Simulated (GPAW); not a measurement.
**Near-edge structure at the Ti K edge of BaTi2As2O (P4/mmm)**

Aim: the near-edge shape at the Ti K edge of BaTi2As2O (P4/mmm), and what the core hole does to it.

Program: GPAW 26.7.0. Level of theory: X-ray absorption from dipole matrix elements to empty bands, plane-wave PAW LDA+U. Results are calculated unless marked as measured.

## Step 1: The starting structure

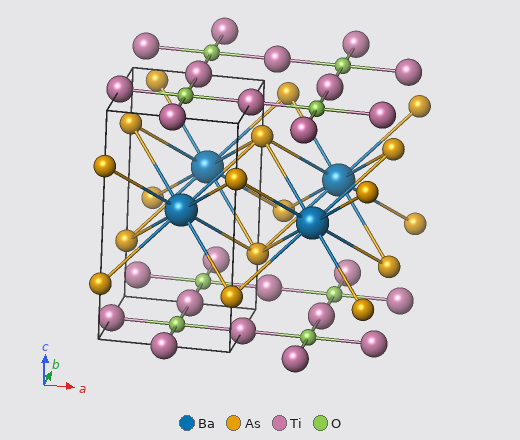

Start, viewed slightly off an axis; barium blue, arsenic orange, titanium pink, oxygen green. 2×2×1 cells are drawn. Some periodic images of atoms are drawn too.

As a file:

```cif
data_structure
_symmetry_space_group_name_H-M 'P 1'
_symmetry_Int_Tables_number 1
_cell_length_a 4.0650
_cell_length_b 4.0650
_cell_length_c 7.3674
_cell_angle_alpha 90.000
_cell_angle_beta 90.000
_cell_angle_gamma 90.000
_cell_volume 121.74
loop_
_atom_site_label
_atom_site_type_symbol
_atom_site_fract_x
_atom_site_fract_y
_atom_site_fract_z
_atom_site_occupancy
Ba1 Ba 0.50000 0.50000 0.50000 1
As2 As 0.00000 0.00000 0.75699 1
As3 As 0.00000 0.00000 0.24300 1
Ti4 Ti 0.50000 0.00000 0.00000 1
Ti5 Ti 0.00000 0.50000 0.00000 1
O6 O 0.50000 0.50000 0.00000 1
```

## Step 2: Ground state of the crystal

The ground state comes first: it tells whether the system has a gap, which decides how the excited electron is treated.

Input file scf.py:

```python
import numpy as np
from ase import Atoms
from ase.parallel import parprint, paropen
from gpaw import GPAW, PW, FermiDirac, Mixer, MixerDif, setup_paths
from gpaw.test import gen
setup_paths.insert(0, '.')
gen('Ti', name='nch1s', xcname='LDA', corehole=(1, 0, 0), write_xml=True)
from gpaw.mpi import world
world.barrier()

atoms = Atoms('BaAs2Ti2O',
    cell=[[4.064971, 0, 0],
     [0, 4.064971, 0],
     [0, 0, 7.367393]],
    scaled_positions=[[0.5, 0.5, 0.5],
     [0, 0, 0.756995],
     [0, 0, 0.243005],
     [0.5, 0, 0],
     [0, 0.5, 0],
     [0.5, 0.5, 0]],
    pbc=True)
atoms.calc = calc = GPAW(legacy_gpaw=True, mode=PW(500), xc='LDA', setups={'Ti': ':d,3', 3: 'nch1s:d,3'},
    kpts={'size': (6, 6, 4), 'gamma': True}, occupations=FermiDirac(0.05),
    charge=0, mixer=Mixer(0.05, 8, 50), maxiter=150,
    convergence={'density': 0.0001}, txt='scf.txt')
energy = atoms.get_potential_energy() + calc.get_reference_energy()
ef = calc.get_fermi_level()
out = dict(energy=energy, fermi=ef, forces=atoms.get_forces().tolist())
parprint(f'all-electron energy {energy:.4f} eV, Fermi level {ef:.4f} eV')
ev = np.array([[calc.get_eigenvalues(k, s) for k in range(len(calc.get_ibz_k_points()))] for s in range(calc.get_number_of_spins())])
out['homo'], out['lumo'], out['counts'] = ev[ev < ef].max(), ev[ev > ef].min(), sorted(set((ev < ef).sum((0, 2)).tolist()))
out['filled'] = (ev[:, 0] < ef).sum(1).tolist()
import json
with paropen('out.json', 'w') as f:
    json.dump(out, f)
```

Launch:

```bash
$ OMP_NUM_THREADS=1 mpirun -n 4 gpaw python scf.py
```

Numbers of over 12 decimals in the logs are rounded to 6 here.

Output:

```text
Input parameters:
  convergence: {density: 0.0001}
  kpts: {gamma: True,
         size: (6, 6, 4)}
  maxiter: 150
  mixer: {backend: pulay,
          beta: 0.05,
          method: separate,
          nmaxold: 8,
          weight: 50}
  mode: {ecut: 500.0,
         name: pw}
  occupations: {fixmagmom: False,
                name: fermi-dirac,
                width: 0.05}
  setups: {3: nch1s:d,3,
           Ti: :d,3}

Initialize ...

[... PAW data sets ...]

Reference energy: -392323.395381  # eV

Spin-paired calculation

[... convergence settings ...]
Symmetries present (total): 8
  [... symmetry matrices ...]

144 k-points: 6 x 6 x 4 Monkhorst-Pack grid + [1/12,1/12,1/8]
48 k-points in the irreducible part of the Brillouin zone
       k-points in crystal coordinates                weights
   0:     0.00000000    0.00000000    0.00000000          1/144
   1:     0.00000000    0.00000000    0.25000000          2/144
   2:     0.00000000    0.00000000    0.50000000          1/144
   3:     0.00000000    0.16666667    0.00000000          2/144
   4:     0.00000000    0.16666667    0.25000000          4/144
   5:     0.00000000    0.16666667    0.50000000          2/144
   6:     0.00000000    0.33333333    0.00000000          2/144
   7:     0.00000000    0.33333333    0.25000000          4/144
   8:     0.00000000    0.33333333    0.50000000          2/144
   9:     0.00000000    0.50000000    0.00000000          1/144
          ...
  47:     0.50000000    0.50000000    0.50000000          1/144

Wave functions: Plane wave expansion
  Cutoff energy: 500.000 eV
  Number of coefficients (min, max): 3044, 3131
  Pulay-stress correction: 0.000000 eV/Ang^3 (de/decut=0.000000)
  Using FFTW library
  Wavefunction extrapolation:
    Improved wavefunction reuse through dual PAW basis

Occupation numbers: Fermi-Dirac:
  width: 0.0500  # eV

Eigensolver
   Davidson(niter=2)

Densities:
  Coarse grid: 21*21*40 grid
  Fine grid: 42*42*80 grid
  Total Charge: 0.000000

Density mixing:
  Method: separate
  Backend: pulay
  Linear mixing parameter: 0.05
  old densities: 8
  Width of damping distribution: 1.1
  Damping of long wavelength oscillations: 50

[... Hamiltonian set-up ...]
Number of atoms: 6
Number of atomic orbitals: 43
Number of bands in calculation: 34
Number of valence electrons: 50
Bands to converge: occupied

... initialized

Initializing position-dependent things.

Density initialized from atomic densities
Creating initial wave functions:
  34 bands from LCAO basis set

Positions:
   0 Ba     2.032485    2.032485    3.683696    ( 0.0000,  0.0000,  0.0000)
   1 As     0.000000    0.000000    5.577080    ( 0.0000,  0.0000,  0.0000)
   2 As     0.000000    0.000000    1.790313    ( 0.0000,  0.0000,  0.0000)
   3 Ti     2.032485    0.000000    0.000000    ( 0.0000,  0.0000,  0.0000)
   4 Ti     0.000000    2.032485    0.000000    ( 0.0000,  0.0000,  0.0000)
   5 O      2.032485    2.032485    0.000000    ( 0.0000,  0.0000,  0.0000)

Unit cell:
           periodic     x           y           z      points  spacing
  1. axis:    yes    4.064971    0.000000    0.000000    21     0.1936
  2. axis:    yes    0.000000    4.064971    0.000000    21     0.1936
  3. axis:    yes    0.000000    0.000000    7.367393    40     0.1842

  Lengths:   4.064971   4.064971   7.367393
  Angles:   90.000000  90.000000  90.000000

Effective grid spacing dv^(1/3) = 0.1904

iter:   1   -41.122112
iter:   2   -40.471709   -0.97  -1.09
iter:   3   -38.762824   -0.71  -1.14
iter:   4   -38.754211   -1.82  -1.41
iter:   5   -38.807238   -1.71  -1.43
iter:   6   -39.103224   -0.85  -1.49
iter:   7   -38.875211   -2.39  -1.65
iter:   8   -38.920331   -2.63  -1.79
iter:   9   -38.758713   -2.13  -1.76
iter:  10   -38.722647   -2.22  -2.07
iter:  11   -38.718172   -2.64  -2.39
iter:  12   -38.715540c  -3.00  -2.60
iter:  13   -38.716286c  -3.51  -3.28
iter:  14   -38.716090c  -4.31  -3.03
iter:  15   -38.715975c  -3.97  -3.15
iter:  16   -38.716008c  -4.70  -3.46
iter:  17   -38.716005c  -5.24  -3.68
iter:  18   -38.716006c  -5.49  -3.70
iter:  19   -38.715992c  -5.65  -3.80
iter:  20   -38.715999c  -5.89  -4.02c
iter:  21   -38.715987c  -6.01  -3.93
iter:  22   -38.715978c  -5.89  -4.18c
iter:  23   -38.715979c  -6.57  -4.68c
iter:  24   -38.715978c  -6.81  -4.81c
iter:  25   -38.715977c  -7.02  -4.84c
iter:  26   -38.715975c  -6.78  -4.91c
iter:  27   -38.715973c  -6.88  -4.96c
iter:  28   -38.715972c  -7.49c -5.22c

Converged after 28 iterations.

Dipole moment: (-0.000000, -0.000000, -0.000000) |e|*Ang

Energy contributions relative to reference atoms: (reference = -392323.395381)

Kinetic:        +36.022518
Potential:      -36.373300
External:        +0.000000
XC:             -38.347616
Entropy (-ST):   -0.024123
Local:           -0.005512
SIC:             +0.000000
--------------------------
Free energy:    -38.728034
Extrapolated:   -38.715972

Showing only first 2 kpts
 Kpt  Band  Eigenvalues  Occupancy
  0    23      7.32211    2.00000
  0    24      7.32212    2.00000
  0    25      7.85202    1.97694
  0    26      8.18086    0.21328

  1    23      7.17364    2.00000
  1    24      7.17364    2.00000
  1    25      8.01678    1.52120
  1    26      8.15174    0.35215

Fermi level: 8.07458

No gap
No difference between direct/indirect transitions

Forces in eV/Ang:
  0 Ba    0.00000    0.00000    0.00000
  1 As    0.00000    0.00000    0.22644
  2 As    0.00000    0.00000   -0.22644
  3 Ti    0.00000    0.00000    0.00000
  4 Ti   -0.00000    0.00000    0.00000
  5 O     0.00000    0.00000    0.00000
Scalar-relativistic atomic LDA calculation for Ti (Titanium, Z=22)
Core hole in 1s state (1s occupation: 2.0)
600 radial gridpoints.
|------------------------------------------------|
|------------------------------------------------|
[... the atom generator's iteration count ...]

Energy contributions:
-------------------------
Kinetic:     +858.169401
XC:           -40.035523
Potential:  -1669.760805
-------------------------
Total:       -851.626927

state      eigenvalue         ekin         rmax
-----------------------------------------------
1s^2.0 :  -178.412898   235.142209        0.046
2s^2.0 :   -19.674824    40.676506        0.270
2p^6.0 :   -16.315972    39.591103        0.219
3s^2.0 :    -2.287902     8.427789        0.869
3p^6.0 :    -1.425558     7.161594        0.900
3d^2.0 :    -0.164024     3.704740        0.977
4s^2.0 :    -0.168799     0.875365        2.882
4p^0.0 :    -0.056429     0.465286        3.811
-----------------------------------------------
(units: Bohr and Hartree)

Generating PAW setup
Kinetic energy of the core from tauc = 793.509929
Cutoffs:
rc(s)=2.400
rc(p)=2.000
rc(d)=2.000
rc(vbar)=1.800
rc(comp)=2.300
rc(nct)=2.400

Kinetic energy of the core states: 789.184048
Charge: 0.0
Core electrons: 10.0
Valence electrons: 12.0
Pseudo-core charge: 0.000001
Shape function alpha=1.890
Pseudo-electron charge 6.382666
state    eigenvalue         norm
--------------------------------
3s(2) :    -2.287902     0.302066
4s(2) :    -0.168799     0.990650
3p(6) :    -1.425558     0.436626
4p(0) :    -0.056429     0.981035
3d(2) :    -0.164024     0.588737
*d    :     0.835976
--------------------------------

Diagonalizing with gridspacing h=0.050

state   all-electron     PAW
-------------------------------
3s:      -2.287902    -2.288205
3p:      -1.425558    -1.426242
3d:      -0.164024    -0.164519
*f:                    0.065395
-------------------------------
all-electron energy -392362.1114 eV, Fermi level 8.0746 eV
```

It took 38 s on 4 MPI ranks of Intel Xeon 6975P-C (Granite Rapids), shared host; peak memory 0.26 GiB; 2.5 min of CPU time.

The mesh shows no gap, so the system is treated as a metal and the core electron is put at the Fermi level (neutral cell).

## Step 3: Spectrum without a core hole, Ti atom 4

This cheap baseline ignores the attraction of the hole: it shows the absorber's empty states as they are in the ground state. The data set with a hole of occupation 0 only carries the core orbital.

The absorber has 2 O at 2.03 Å (linear, site symmetry mmm).

Input file xas.py:

```python
import numpy as np
from ase import Atoms
from ase.parallel import parprint, paropen
from gpaw import GPAW, PW, FermiDirac, Mixer, MixerDif, setup_paths
from gpaw.test import gen
setup_paths.insert(0, '.')
gen('Ti', name='nch1s', xcname='LDA', corehole=(1, 0, 0), write_xml=True)
from gpaw.mpi import world
world.barrier()

atoms = Atoms('BaAs2Ti2O',
    cell=[[4.064971, 0, 0],
     [0, 4.064971, 0],
     [0, 0, 7.367393]],
    scaled_positions=[[0.5, 0.5, 0.5],
     [0, 0, 0.756995],
     [0, 0, 0.243005],
     [0.5, 0, 0],
     [0, 0.5, 0],
     [0.5, 0.5, 0]],
    pbc=True)
atoms.calc = calc = GPAW(legacy_gpaw=True, mode=PW(500), xc='LDA', setups={'Ti': ':d,3', 3: 'nch1s:d,3'},
    kpts={'size': (8, 8, 5), 'gamma': True}, occupations=FermiDirac(0.1),
    charge=0, mixer=Mixer(0.05, 8, 50), maxiter=150,
    convergence={'density': 0.0001}, txt='scf.txt')
energy = atoms.get_potential_energy() + calc.get_reference_energy()
ef = calc.get_fermi_level()
out = dict(energy=energy, fermi=ef, forces=atoms.get_forces().tolist())
parprint(f'all-electron energy {energy:.4f} eV, Fermi level {ef:.4f} eV')
ev = np.array([[calc.get_eigenvalues(k, s) for k in range(len(calc.get_ibz_k_points()))] for s in range(calc.get_number_of_spins())])
out['homo'], out['lumo'], out['counts'] = ev[ev < ef].max(), ev[ev > ef].min(), sorted(set((ev < ef).sum((0, 2)).tolist()))
out['filled'] = (ev[:, 0] < ef).sum(1).tolist()

from ase.units import Ha
from gpaw.xas import dipole_matrix_elements
nb = int(calc.get_number_of_electrons() / 2) + 85
top, nb = nb, nb + 8 + nb // 12
nscf = calc.fixed_density(kpts={'size': (4, 4, 3), 'gamma': True}, nbands=nb,
    convergence={'bands': top, 'eigenstates': 1e-5}, maxiter=60, txt='nscf.txt')
cell = atoms.cell.array
ops = [cell.T @ U.T @ np.linalg.inv(cell.T) for U in nscf.wfs.kd.symmetry.op_scc]
E = np.arange(-25, 34, 0.1)
fwhm = np.interp(E, [4, 25], [0.94, 3.5])
Y, X, zero, highest = 0, 0, 1e9, 1e9
for spin in range(nscf.get_number_of_spins()):
    wfs = nscf.wfs
    A = dipole_matrix_elements(wfs.setups[3])
    eps = np.zeros((wfs.kd.nibzkpts, nb))
    d = np.zeros((3, A.shape[1], wfs.kd.nibzkpts, nb), complex)
    for kpt in wfs.kpt_u:
        if kpt.s == spin and 3 in kpt.P_ani:
            eps[kpt.k] = kpt.eps_n * Ha
            d[:, :, kpt.k] = (kpt.weight * wfs.nspins / 2) ** 0.5 * np.inner(A, kpt.P_ani[3])
    world.sum(eps)
    world.sum(d)
    T = np.einsum('amkn,bmkn->abkn', d, d.conj()).real
    T = sum(np.einsum('ai,ijkn,bj->abkn', R, T, R) for R in ops) / len(ops)
    empty = eps > ef
    zero, highest = min(zero, eps[empty].min()), min(highest, eps[:, top - 1].min())
    lines = [(eps, T, empty)] if spin == 0 else lines + [(eps, T, empty)]
for eps, T, empty in lines:
    f = np.einsum('aakn->akn', T).reshape(3, -1)
    x = eps.ravel() - zero
    w = np.interp(x, E, fwhm) / 2.35482
    g = np.exp(-0.5 * ((E[:, None] - x) / w) ** 2) / (w * (2 * np.pi) ** 0.5)
    Y = Y + (f * empty.ravel()) @ g.T
    X = X + (f * ~empty.ravel()) @ g.T
out.update(E=E.round(2).tolist(), xas=Y.tolist(), xes=X.tolist(), zero=zero, valid=highest - zero, nk=len(eps), nb=nb)
for i in range(0, len(E), 10):
    parprint(f'{E[i]:7.2f}', *(f'{v:10.3e}' for v in Y[:, i]))
import json
with paropen('out.json', 'w') as f:
    json.dump(out, f)
```

Launch:

```bash
$ OMP_NUM_THREADS=1 mpirun -n 4 gpaw python xas.py
```

Output:

```text
Input parameters:
  convergence: {density: 0.0001}
  kpts: {gamma: True,
         size: (8, 8, 5)}
  maxiter: 150
  mixer: {backend: pulay,
          beta: 0.05,
          method: separate,
          nmaxold: 8,
          weight: 50}
  mode: {ecut: 500.0,
         name: pw}
  occupations: {fixmagmom: False,
                name: fermi-dirac,
                width: 0.1}
  setups: {3: nch1s:d,3,
           Ti: :d,3}

[...]
*d    :     0.835976
--------------------------------

Diagonalizing with gridspacing h=0.050

state   all-electron     PAW
-------------------------------
3s:      -2.287902    -2.288205
3p:      -1.425558    -1.426242
3d:      -0.164024    -0.164519
*f:                    0.065395
-------------------------------
all-electron energy -392362.1214 eV, Fermi level 8.0766 eV
[...]
32.00  5.091e-07  4.987e-07  4.590e-07
  33.00  5.064e-07  4.890e-07  4.571e-07
[key lines of the parts left out:]
Converged after 29 iterations.
Dipole moment: (-0.000000, -0.000000, -0.000000) |e|*Ang
Free energy:    -38.775816
Fermi level: 8.07658
```

Run time: 77 s. Hardware: 4 MPI ranks; peak memory 0.37 GiB; 5.1 min of CPU time.

The Ti K spectrum, Ti atom 4, no core hole (energy from the lowest empty level; intensity scaled to a mean of 1 over the first 20 eV; polarised curves are means over the symmetry-equivalent atoms):

```
E (eV)  isotropic  ε ⊥ c  ε ∥ c
  -2.0       0.00   0.00   0.00
  -0.5       0.04   0.04   0.02
   1.0       0.22   0.26   0.14
   2.5       0.26   0.24   0.31
   4.0       0.50   0.34   0.81
   5.5       0.54   0.40   0.80
   7.0       0.90   0.68   1.34
   8.5       1.43   1.19   1.90
  10.0       1.27   1.09   1.63
  11.5       1.42   1.37   1.53
  13.0       1.33   1.34   1.31
  14.5       1.31   1.42   1.08
  16.0       1.31   1.39   1.15
  17.5       1.28   1.35   1.13
  19.0       1.32   1.43   1.10
  20.5       1.28   1.39   1.06
  22.0       1.15   1.23   0.98
  23.5       1.10   1.15   0.99
  25.0       1.01   1.02   1.01
  26.5       1.04   1.05   1.00
  28.0       1.09   1.14   1.00
  29.5       1.08   1.13   0.99
  31.0       1.02   1.06   0.94
```

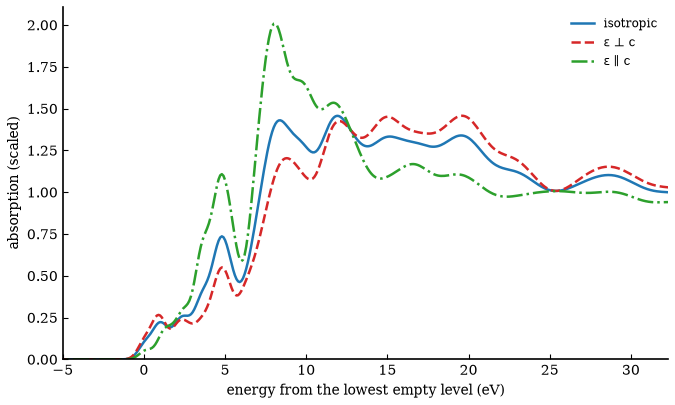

The Ti K edge, Ti atom 4, no core hole: main maxima at 8.4, 11.9 and 19.5 eV.

Main maxima below 30 eV (height): 1.0 eV (0.22), 4.8 eV (0.74), 8.4 eV (1.43), 11.9 eV (1.46), 15.1 eV (1.33), 19.5 eV (1.34) and 28.6 eV (1.10). A K edge sees empty p states. The weak features of the first eV are p character mixed into the empty d bands; the main 4p edge lies above them.

The same matrix elements for filled bands give the Ti K emission of Ti atom 4 (ground-state approximation; energy from the lowest empty level, largest value 1):

```
E (eV)  emission
 -24.0      0.00
 -22.5      0.00
 -21.0      0.00
 -19.5      0.66
 -18.0      0.00
 -16.5      0.00
 -15.0      0.00
 -13.5      0.01
 -12.0      0.00
 -10.5      0.38
  -9.0      0.00
  -7.5      0.10
  -6.0      0.95
  -4.5      0.09
  -3.0      0.62
  -1.5      0.35
   0.0      0.06
   1.5      0.00
   3.0      0.00
```

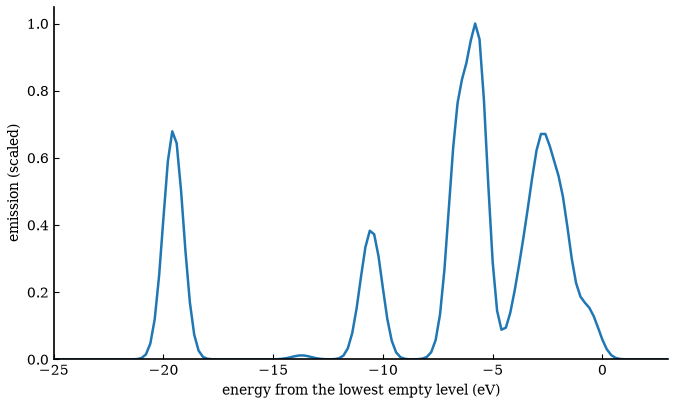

X-ray emission from the filled bands.

Emission maxima: -19.6 eV (0.68), -10.6 eV (0.38), -5.8 eV (1.00) and -2.8 eV (0.67).

## Step 4: Supercell without a hole, the energy reference

The photon energy needs a difference of total energies, so the cell and mesh of the coming hole run are first run without a hole.

scf.py: that of step 2 with these lines changed.

```diff
@@ -10,15 +10,33 @@
 
-atoms = Atoms('BaAs2Ti2O',
-    cell=[[4.064971, 0, 0],
-     [0, 4.064971, 0],
-     [0, 0, 7.367393]],
-    scaled_positions=[[0.5, 0.5, 0.5],
-     [0, 0, 0.756995],
-     [0, 0, 0.243005],
-     [0.5, 0, 0],
-     [0, 0.5, 0],
-     [0.5, 0.5, 0]],
+atoms = Atoms('Ba4As8Ti8O4',
+    cell=[[0, 8.129942, 0],
+     [-8.129942, 0, 0],
+     [4.064971, 4.064971, 7.367393]],
+    scaled_positions=[[0, 0, 0.5],
+     [0, 0.5, 0.5],
+     [0.5, 0, 0.5],
+     [0.5, 0.5, 0.5],
+     [0.6215025, 0.3784975, 0.756995],
+     [0.6215025, 0.8784975, 0.756995],
+     [0.1215025, 0.3784975, 0.756995],
+     [0.1215025, 0.8784975, 0.756995],
+     [0.8784975, 0.1215025, 0.243005],
+     [0.8784975, 0.6215025, 0.243005],
+     [0.3784975, 0.1215025, 0.243005],
+     [0.3784975, 0.6215025, 0.243005],
+     [0, 0.75, 0],
+     [0, 0.25, 0],
+     [0.5, 0.75, 0],
+     [0.5, 0.25, 0],
+     [0.25, 0, 0],
+     [0.25, 0.5, 0],
+     [0.75, 0, 0],
+     [0.75, 0.5, 0],
+     [0.25, 0.75, 0],
+     [0.25, 0.25, 0],
+     [0.75, 0.75, 0],
+     [0.75, 0.25, 0]],
     pbc=True)
-atoms.calc = calc = GPAW(legacy_gpaw=True, mode=PW(500), xc='LDA', setups={'Ti': ':d,3', 3: 'nch1s:d,3'},
-    kpts={'size': (6, 6, 4), 'gamma': True}, occupations=FermiDirac(0.05),
+atoms.calc = calc = GPAW(legacy_gpaw=True, mode=PW(500), xc='LDA', setups={'Ti': ':d,3', 12: 'nch1s:d,3'},
+    kpts={'size': (3, 3, 3), 'gamma': True}, occupations=FermiDirac(0.1),
     charge=0, mixer=Mixer(0.05, 8, 50), maxiter=150,
```

Launch:

```bash
$ OMP_NUM_THREADS=1 mpirun -n 4 gpaw python scf.py
```

Output:

```text
Input parameters:
  convergence: {density: 0.0001}
  kpts: {gamma: True,
         size: (3, 3, 3)}
  maxiter: 150
  mixer: {backend: pulay,
          beta: 0.05,
          method: separate,
          nmaxold: 8,
          weight: 50}
  mode: {ecut: 500.0,
         name: pw}
  occupations: {fixmagmom: False,
                name: fermi-dirac,
                width: 0.1}
  setups: {12: nch1s:d,3,
           Ti: :d,3}

[...]
<dir> UserWarning: Initial realspace grid (42,42,49) inconsistent with symmetries.
  warnings.warn(
<dir> UserWarning: Using symmetrized grid: (49,49,49).

  warnings.warn('Using symmetrized grid: ({},{},{}).\n'.format(*N_c))
<dir> UserWarning: Initial realspace grid (42,42,49) inconsistent with symmetries.
  warnings.warn(
<dir> UserWarning: Using symmetrized grid: (49,49,49).

  warnings.warn('Using symmetrized grid: ({},{},{}).\n'.format(*N_c))
all-electron energy -1569448.4389 eV, Fermi level 8.0655 eV
[key lines of the parts left out:]
Converged after 36 iterations.
Dipole moment: (0.000000, -0.000000, -0.000000) |e|*Ang
Free energy:   -155.063918
Fermi level: 8.06547
```

Wall time 3.5 min (4 MPI ranks); peak memory 0.62 GiB; 14 min of CPU time.

Reference energy: -1569448.439 eV with the cores included.

(Continued in part 2 of 3.)

[Banner, clock and machine lines of the logs are left out without a mark of their own.]

[Logs are printed without paths, hosts, clocks, repeated set-up lines and the standing remarks that a program may print on its own settings, such as how far it seeks lower states.]

[Hosts, paths, dates, database ids (printed as entryN), source tags and the programs' standing remarks are cut or masked in the printed files.]

[Lists of maxima count a maximum above −3 eV only where it reaches 4 % of the highest in the window and stands out from its surroundings by 2 % of it (1.5 % where it reaches 55 %); shoulders and weaker maxima are passed over, and of the rest the first, up to two pre-edge ones and the few strongest are named.]
